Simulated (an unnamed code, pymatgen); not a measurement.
# The cell of Cu₂O by eight functionals, against the measured one

Cuprite (Cu₂O), cubic, space group Pn3̄m (No. 224), a = 4.269 Å, as measured (doi:10.1107/S0108767389012596). The cell and the atoms were relaxed at zero pressure with eight functionals in the unnamed code.

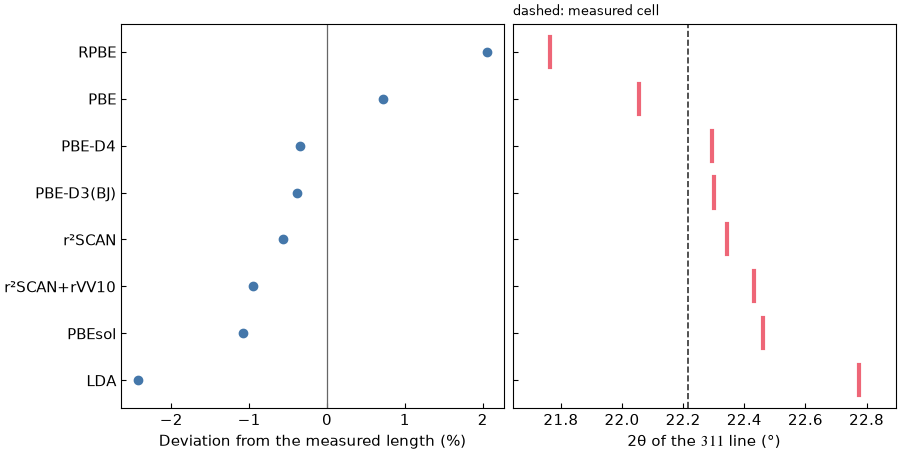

PBE-D3(BJ) and PBE-D4 come closest to the measured volume (−1.1 % and −1.0 %); LDA gives the smallest cell (−7.1 %) and RPBE the largest (+6.3 %). LDA, PBEsol and PBE follow in their usual order: LDA binds most strongly, PBE least. The dispersion correction in PBE-D3(BJ) makes the cell's volume 3.2 % smaller than with PBE alone. In a powder pattern that matters: with X-rays of 0.4959 Å the (311) line stands at 22.22° for the measured cell and between 21.76° and 22.77° for the computed ones, a smaller cell giving the larger angle. The computed cells leave out thermal expansion and zero-point motion, which usually make a real cell slightly larger; the temperature of the measurement isn't recorded.

| functional | a (Å) | volume (%) |
| --- | --- | --- |
| measured | 4.269 |  |
| LDA | 4.165 | −7.1 |
| PBEsol | 4.222 | −3.2 |
| r²SCAN+rVV10 | 4.228 | −2.8 |
| r²SCAN | 4.245 | −1.7 |
| PBE-D3(BJ) | 4.252 | −1.1 |
| PBE-D4 | 4.254 | −1.0 |
| PBE | 4.299 | +2.2 |
| RPBE | 4.356 | +6.3 |

What the underlying runs cost (Cu2O), all on 4 threads of Arm Neoverse V1, shared host:

| program | run | level | atoms | k-mesh | cutoff | wall time |
| --- | --- | --- | --- | --- | --- | --- |
| pymatgen | X-ray powder pattern | – | – | – | – | 2.2 s |
| unnamed code | cell relaxation | PBE, spin-polarised | 6 | 6×6×6 | 420 eV | 24 s |
| unnamed code | cell relaxation | LDA, spin-polarised | 6 | 6×6×6 | 420 eV | 19 s |
| unnamed code | cell relaxation | PBEsol, spin-polarised | 6 | 6×6×6 | 420 eV | 20 s |
| unnamed code | cell relaxation | PBE-D3(BJ), spin-polarised | 6 | 6×6×6 | 420 eV | 12 s |
| unnamed code | cell relaxation | PBE-D4, spin-polarised | 6 | 6×6×6 | 420 eV | 12 s |
| unnamed code | cell relaxation | RPBE, spin-polarised | 6 | 6×6×6 | 420 eV | 20 s |
| unnamed code | cell relaxation | r2SCAN, spin-polarised | 6 | 6×6×6 | 500 eV | 31 s |
| unnamed code | cell relaxation | r2SCAN+rVV10, spin-polarised | 6 | 6×6×6 | 500 eV | 42 s |
